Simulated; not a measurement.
# ε₂ of BAs by PBE, PBEsol and LDA

BAs in the cubic space group F4̄3m, a = 4.777 Å. The same cell was run with PBE, PBEsol and LDA on 12 × 12 × 12 k-points with the bands interpolated in between, from independent transitions between the bands. The plot shows ε₂.

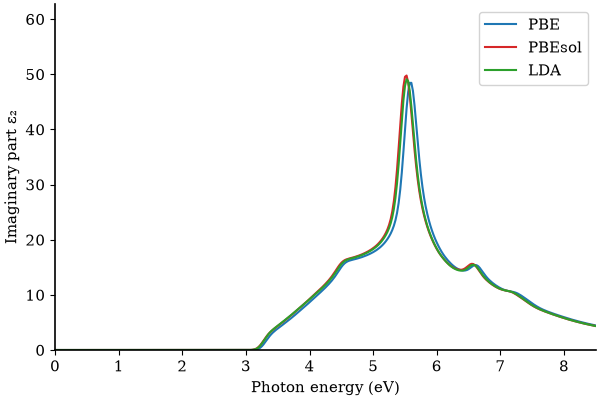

```
functional  smallest vertical gap (eV)     ε∞  one peak of ε₂ (eV)
       PBE                        3.28  10.10                  5.6
    PBEsol                        3.24  10.30                  5.5
       LDA                        3.25  10.24                  5.5
```

The vertical gaps agree to within 0.04 eV. The attraction between electron and hole is left out; it would move strength to lower energies. Local fields are left out. With PBE the smallest gap of all, 1.19 eV, is indirect; the weak absorption that sets in there needs phonons and is missing here. All of these functionals as a rule give too small a gap.

Values given without a source come from calculations.

What the underlying runs cost (SCF, optical response and bands, BAs, 2 atoms, k-mesh 8×8×8, cutoff 420 eV, dense mesh 12×12×12), all on 4 threads of Arm Neoverse V1, shared host:

| level | wall time |
| --- | --- |
| PBEsol | 6.3 s |
| LDA | 6.2 s |
| PBE | 6.1 s |
